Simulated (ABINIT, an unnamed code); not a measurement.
# CaF2 (Fluorite): zone-centre phonons

Wanted: the vibrations of CaF2 (Fluorite) at Γ, by two programs.

Calculated with ABINIT 10.8.3; DFT LDA, scalar-relativistic, plane waves, PseudoDojo norm-conserving pseudopotentials.

**What experiment says.**

“Microwave characterisation of CaF2 at cryogenic temperatures using a dielectric resonator technique” (2012, arxiv:1209.0110) reports for CaF2, fluorite, by TE011 dielectric resonator (Bridgman-grown crystal machined into a cylinder, 81 K): static dielectric constant (real relative permittivity at 29.25 GHz, 81 K) 6.505 ± 0.026 [Microwave value at 29.25 GHz; uncertainty dominated by sample dimensions].

Most raw output is cut from this account.

### Step 1. The starting structure

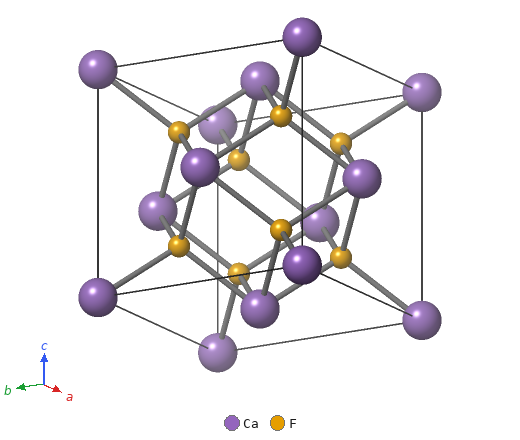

The starting structure, seen from a free direction (calcium purple, fluorine orange). This picture shows the conventional cell, with its axes. Some periodic images of atoms are drawn too.

### Step 2. Relaxation

The harmonic expansion needs vanishing forces, and a free crystal bears no stress, so cell and atoms are brought to rest. Stress is more sensitive to the basis than forces are: the last 3 Ha under the cutoff are smoothed with ecutsm, and the cutoff is raised above that of the later runs.

The starting cell comes from a relaxation made beforehand in the unnamed code (LDA, PseudoDojo NC).

relax.abi

```
# relaxation
ionmov 2
optcell 2
dilatmx 1.08
ntime 40
tolmxf 1.0d-05
tolvrs 1.0d-14
prtwf 0
prtden 0
chksymtnons 0

# basis, mesh and filling
ecut 42.0
ecutsm 3.0
ngkpt 8 8 8
nshiftk 1
shiftk 0.0 0.0 0.0
istwfk *1
occopt 1
nband 12
nstep 100
diemac 9.0
prtebands 0
prtgsr 0
useylm 1

# cell and atoms
acell 3*1.0 Angstrom
rprim 
    0.0 2.660600521 2.660600521
    2.660600521 0.0 2.660600521
    2.660600521 2.660600521 0.0
ntypat 2
znucl 20 9
natom 3
typat 1 2 2
xred 
    0.0 0.0 0.0
    0.25 0.25 0.25
    0.75 0.75 0.75
pp_dirpath "./pseudo"
pseudos "Ca.upf, F.upf"
```

Run with:

```sh
> OMP_NUM_THREADS=1 mpirun -n 4 abinit relax.abi > relax.log
```

Little changed from the start: no atom moved by 0.005 Å and no cell edge by 0.1 %.

Read from the output:

| Item | Value |
| --- | --- |
| volume per atom | 12.55 Å³ |
| pressure | 9.15e-6 GPa |

### Step 3. Ground state

First-order wavefunctions inherit every error of the ground state, hence the very tight tolvrs. The mesh is shifted off Γ, since shifted meshes converge sums over the zone faster.

gs.abi

```
# ground state
tolvrs 1.0d-16
prtden 1
prtwf 1

# basis, mesh and filling
ecut 34.0
ngkpt 6 6 6
nshiftk 4
shiftk 
    0.5 0.5 0.5
    0.5 0.0 0.0
    0.0 0.5 0.0
    0.0 0.0 0.5
istwfk *1
occopt 1
nband 12
nstep 100
diemac 9.0
prtebands 0
prtgsr 0
useylm 1

# cell and atoms
acell 3*1.0 Angstrom
rprim 
    0.0 2.660328333 2.660328333
    2.660328333 0.0 2.660328333
    2.660328333 2.660328333 0.0
ntypat 2
znucl 20 9
natom 3
typat 1 2 2
xred 
    0.0 0.0 0.0
    0.25 0.25 0.25
    0.75 0.75 0.75
pp_dirpath "./pseudo"
pseudos "Ca.upf, F.upf"
```

Run with:

```sh
> OMP_NUM_THREADS=1 mpirun -n 4 abinit gs.abi > gs.log
```

Numbers from this step:

| Item | Value |
| --- | --- |
| pressure | -3.261 GPa |

The cell stands at -3.3 GPa: the relaxation ran with a smoothed and higher cutoff and on another k mesh. A stress of this size shows a cutoff too low for these files.

### Step 4. The gap at rest

Empty bands on the ground state's density check that the gap assumed so far is there in this cell.

gap.abi

```
# empty bands on the ground state's density
iscf -2
getden_filepath "gso_DEN"
tolwfr 1.0d-12
nbdbuf 2
prtwf 0

# basis, mesh and filling
ecut 34.0
ngkpt 8 8 8
nshiftk 1
shiftk 0.0 0.0 0.0
istwfk *1
occopt 1
nband 16
nstep 100
diemac 9.0
prtebands 0
prtgsr 0
useylm 1

# cell and atoms
acell 3*1.0 Angstrom
rprim 
    0.0 2.660328333 2.660328333
    2.660328333 0.0 2.660328333
    2.660328333 2.660328333 0.0
ntypat 2
znucl 20 9
natom 3
typat 1 2 2
xred 
    0.0 0.0 0.0
    0.25 0.25 0.25
    0.75 0.75 0.75
pp_dirpath "./pseudo"
pseudos "Ca.upf, F.upf"
```

Run with:

```sh
> OMP_NUM_THREADS=1 mpirun -n 4 abinit gap.abi > gap.log
```

This step gave:

* gap on the k-mesh: 7.428 eV

In this cell the gap on the mesh is 7.4 eV, indirect (smallest direct 7.7 eV), so fixed occupations hold.

### Step 5. Linear response at Γ

The derivative of the wavefunctions by k comes first, since the response to a field is built on it; then the field and the displacements that symmetry doesn't supply are solved at q = 0.

It reads the wavefunctions written in step 3.

dfpt_gamma.abi

```
ndtset 2

# common to the responses
getwfk_filepath "gso_WFK"
kptopt 2
nqpt 1
qpt 0.0 0.0 0.0
asr 0
chneut 0

# d/dk
rfelfd1 2
rfdir1 1 1 1
iscf1 -3
tolwfr1 1.0d-20

# displacements, field
rfphon2 1
rfatpol2 1 3
rfdir2 1 1 1
rfelfd2 3
getddk2 1
tolvrs2 1.0d-10
prtwf2 0

# basis, mesh and filling
ecut 34.0
ngkpt 6 6 6
nshiftk 4
shiftk 
    0.5 0.5 0.5
    0.5 0.0 0.0
    0.0 0.5 0.0
    0.0 0.0 0.5
istwfk *1
occopt 1
nband 12
nstep 100
diemac 9.0
prtebands 0
prtgsr 0
useylm 1

# cell and atoms
acell 3*1.0 Angstrom
rprim 
    0.0 2.660328333 2.660328333
    2.660328333 0.0 2.660328333
    2.660328333 2.660328333 0.0
ntypat 2
znucl 20 9
natom 3
typat 1 2 2
xred 
    0.0 0.0 0.0
    0.25 0.25 0.25
    0.75 0.75 0.75
pp_dirpath "./pseudo"
pseudos "Ca.upf, F.upf"
```

Run with:

```sh
> OMP_NUM_THREADS=1 mpirun -n 4 abinit dfpt_gamma.abi > dfpt_gamma.log
```

This step gave:

```
miss of the charge sum rule                                       : 0.002280 e
largest acoustic frequency at the zone centre before the sum rule : 3.03 cm⁻¹
highest optical zone-centre mode (no LO-TO term)                  : 342 cm⁻¹
lowest optical zone-centre mode                                   : 278.7 cm⁻¹
mean high-frequency dielectric constant                           : 2.365
largest Born charge in size (third of the trace)                  : 2.382 e
```

Born charge (rows field, columns displacement), before the sum rule (e), principal values of the symmetric part by kind of site:

```
atom  atoms with these values    low  middle   high   mean
 Ca1                        1   2.38    2.38   2.38   2.38
  F2                        2  -1.19   -1.19  -1.19  -1.19
```

In full for Ca1:

```
2.38 0.00 0.00
0.00 2.38 0.00
0.00 0.00 2.38
```

High-frequency dielectric tensor:

```
2.36 0.00 0.00
0.00 2.36 0.00
0.00 0.00 2.36
```

The acoustic modes at Γ come out as far as 3.0 cm⁻¹ from zero, where they should vanish, a small numerical error; the Born charges miss their sum rule by 0.0023 e, which is good.

### Step 6. Modes with the sum rule

anaddb reads the merged derivatives, imposes the acoustic sum rule and charge neutrality, and adds the LO-TO term along chosen directions.

anaddb.abi

```
ddb_filepath "gamma_DDB"
output_file "anaddb.abo"
outdata_prefix "anaddb"
asr 1
chneut 1
enunit 2
eivec 1
nph1l 1
qph1l 0.0 0.0 0.0 1.0
dieflag 1
nph2l 3
qph2l 
    1.0 0.0 0.0 0.0
    0.0 0.0 1.0 0.0
    1.0 1.0 1.0 0.0
```

mrgddb.in

```
gamma_DDB
merged
2
dfpt_gammao_DS2_DDB
gso_DDB
```

Run with:

```sh
> mrgddb < mrgddb.in > mrgddb.log
> OMP_NUM_THREADS=1 anaddb anaddb.abi > anaddb.log
```

Read from the output:

```
miss of the charge sum rule                      : 0.00228 e
highest optical zone-centre mode (no LO-TO term) : 342.0 cm⁻¹
mean static dielectric constant                  : 7.255
highest mode moved by the LO-TO term             : 488.2 cm⁻¹
```

No LO-TO term; unit eigenvectors of the mass-weighted matrix, from anaddb's displacements. Modes at Γ, with each element's share of the kinetic energy:

```
mode  frequency (cm⁻¹)  symmetry  Ca %  F %
   1               0.0  acoustic    51   49
   2               0.0  acoustic    51   49
   3               0.0  acoustic    51   49
   4             278.7       T1u    49   51
   5             278.7       T1u    49   51
   6             278.7       T1u    49   51
   7             342.0       T2g     0  100
   8             342.0       T2g     0  100
   9             342.0       T2g     0  100
```

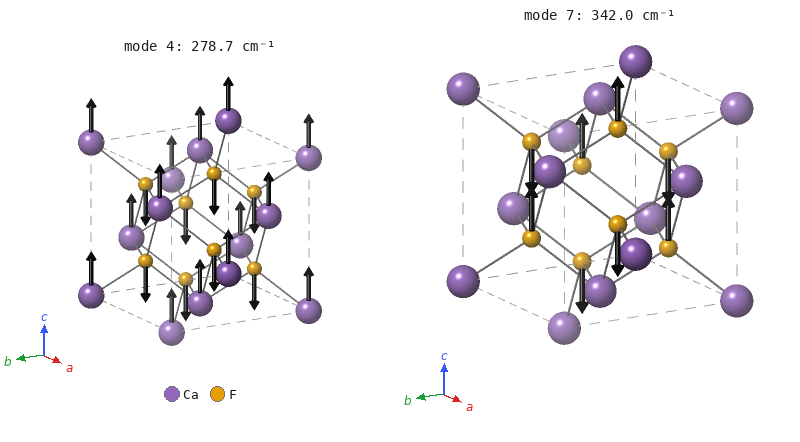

Displacement patterns of modes 4 and 7 at Γ; arrows are exaggerated. Some periodic images of atoms are drawn too.

Trace of the oscillator strength, degenerate modes summed. Lines of the infrared spectrum (strongest = 100):

```
position (cm⁻¹)  lines merged  IR intensity, relative
            279             3                     100
            342             3                     0.0
```

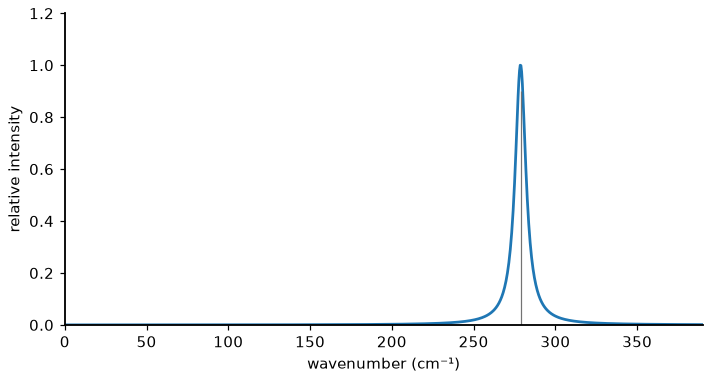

The infrared spectrum, broadened with Lorentzians of width 8 cm⁻¹; bars mark the lines.

Static dielectric tensor (ions relaxed, fixed cell):

```
7.25 0.00 0.00
0.00 7.25 0.00
0.00 0.00 7.25
```

The rule moves no optical mode by more than 0.1 cm⁻¹.

### Step 7. The same in the unnamed code

The same cell, potentials and cutoff go through another code, on another k mesh. Its k mesh is centred on Γ.

This step: DFT LDA, scalar-relativistic, plane waves, PseudoDojo norm-conserving pseudopotentials (unnamed code).

input.yaml

```yaml
crystal:
  lattice:
    - [0.0, 2.6603283326, 2.6603283326]
    - [2.6603283326, 0.0, 2.6603283326]
    - [2.6603283326, 2.6603283326, 0.0]
  atoms:
    - { symbol: Ca, position: [0.0, 0.0, 0.0] }
    - { symbol: F, position: [0.25, 0.25, 0.25] }
    - { symbol: F, position: [0.75, 0.75, 0.75] }
kpoints:
  mp_grid: { grid: [8, 8, 8] }
hamiltonian:
  xc: lda
  pseudopotentials: { kind: nc, accuracy: standard }
scf:
  occupations: { method: fixed }
output:
  eigenvalues: true
basis:
  ecutwfc: 925.187
phonons:
  method: dfpt
  dielectric: true
  rigid_motions: translations
```

Run with:

```sh
> dft run input.yaml --threads 4 --pin off --max-ram 8192MiB --backend cpu --events-out ev --progress --plain --runs-dir out
```

Run time: 22 s. Hardware: 4 threads; peak memory 0.8 GiB.

Numbers from this step:

* sum-rule residual before enforcement: 4.09e-5 eV/Å²
* miss of the charge sum rule: 1.22e-5 e
* highest optical zone-centre mode (no LO-TO term): 341.8 cm⁻¹
* mean static dielectric constant: 7.258
* highest mode moved by the LO-TO term: 488.3 cm⁻¹

Transverse modes. Infrared lines, with heights relative to the strongest:

```
position (cm⁻¹)  label  IR intensity ((D/Å)²/amu), degenerate modes summed, relative
            279    T1u                                                           100
            342    T2g                                                           0.0
```

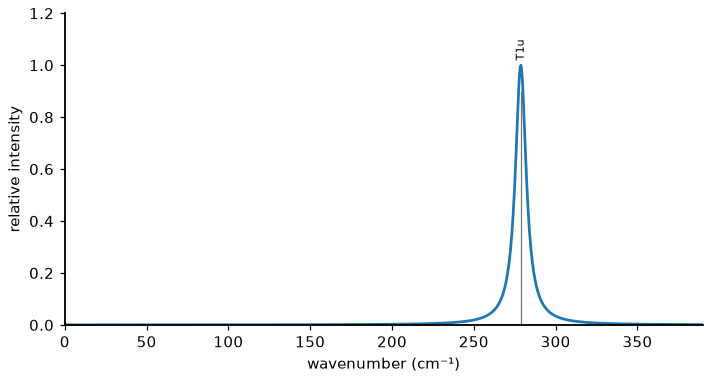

The infrared spectrum, broadened with Lorentzians of width 8 cm⁻¹; bars mark the lines.

### Step 8. Side by side: ABINIT PseudoDojo and the unnamed code, PseudoDojo

Worked out from the results:

```yaml
root_mean_square_difference: 0.11 cm⁻¹
largest_difference: 0.15 cm⁻¹
```

Frequencies side by side, by row:

```
q (reciprocal lattice)  mode  ABINIT PseudoDojo (cm⁻¹)  unnamed, PseudoDojo (cm⁻¹)
                 0 0 0     1                         0                          0
                 0 0 0     2                         0                          0
                 0 0 0     3                         0                          0
                 0 0 0     4                     278.7                      278.7
                 0 0 0     5                     278.7                      278.7
                 0 0 0     6                     278.7                      278.7
                 0 0 0     7                       342                      341.8
                 0 0 0     8                       342                      341.8
                 0 0 0     9                       342                      341.8
```

The two runs side by side. Further quantities:

```
                                                                               quantity  ABINIT PseudoDojo  unnamed, PseudoDojo
                                                                                mean ε∞              2.365               2.365
largest Born charge in size (e; the first before, the second after the charge sum rule)              2.382               2.382
                                                       summed IR intensity ((D/Å)²/amu)              20.12               20.13
```

At the zone centre the largest difference (acoustic modes at Γ apart) is 0.04 % of the highest mode.

### Step 9. Outcome

```json
{
  "space group after relaxation": "Fm-3m",
  "volume per atom": "12.6 Å³",
  "highest optical zone-centre mode (no LO-TO term)": "342.0 cm⁻¹",
  "lowest optical zone-centre mode": "278.7 cm⁻¹",
  "highest mode moved by the LO-TO term": "488.2 cm⁻¹",
  "mean high-frequency dielectric constant": "2.36",
  "largest Born charge in size (third of the trace)": "2.38 e",
  "mean static dielectric constant": "7.25",
  "imaginary optical modes at the zone centre (no q mesh in this session)": "none",
  "largest difference from the unnamed code, PseudoDojo": "0.15 cm⁻¹"
}
```

At the LDA level the optical modes of CaF2 (Fluorite) at the zone centre (no LO-TO term) run from 279 to 342 cm⁻¹. The base run prints -3.3 GPa, mostly the error of a finite basis; the relaxation, with a smoothed and higher cutoff, had brought the cell to rest. An error of this size shows a cutoff that is short for these files. Along the directions run, the highest mode that the macroscopic field moves lies at 488 cm⁻¹. Lattice motion raises the mean dielectric constant from 2.365 to 7.255. The Born charge of Ca is 2.382 e against a formal charge of +2, somewhat above it. ABINIT PseudoDojo and the unnamed code, PseudoDojo agree to 0.15 cm⁻¹ (0.04 % of the highest mode compared) on all solved modes but the acoustic ones at Γ, without the LO-TO term. These are harmonic frequencies at zero temperature: anharmonic shifts and linewidths and thermal expansion are left out. The unnamed code warns that the cutoff lies 19 % under the one recommended for these files; agreement at one cutoff is not convergence.

Comparison with the measured values:

| quantity | measured | LDA PseudoDojo norm-conserving, ABINIT | LDA PseudoDojo norm-conserving |
| --- | --- | --- | --- |
| static dielectric constant (mean of the tensor) | 6.505 | 7.25 (+11.5 %) | 7.26 (+11.6 %) |

Measured values from arxiv:1209.0110 (2012).

**Verdict.** The static dielectric constant is off by +11.5 % at LDA PseudoDojo norm-conserving, ABINIT: fair agreement. The grades are ours: good and fair within 10 and 25 % for the static dielectric constant. For static dielectric constant the calculation has a static lattice, without zero-point motion or thermal expansion (measured at up to 81 K).

[Host names and launcher messages were left out of these logs when they were recorded.]

[Logs are printed without paths, hosts, clocks, repeated set-up lines and the standing remarks that a program may print on its own settings, such as how far it seeks lower states.]

[Hosts, paths, dates, database ids (printed as entryN), source tags and the programs' standing remarks are cut or masked in the printed files.]
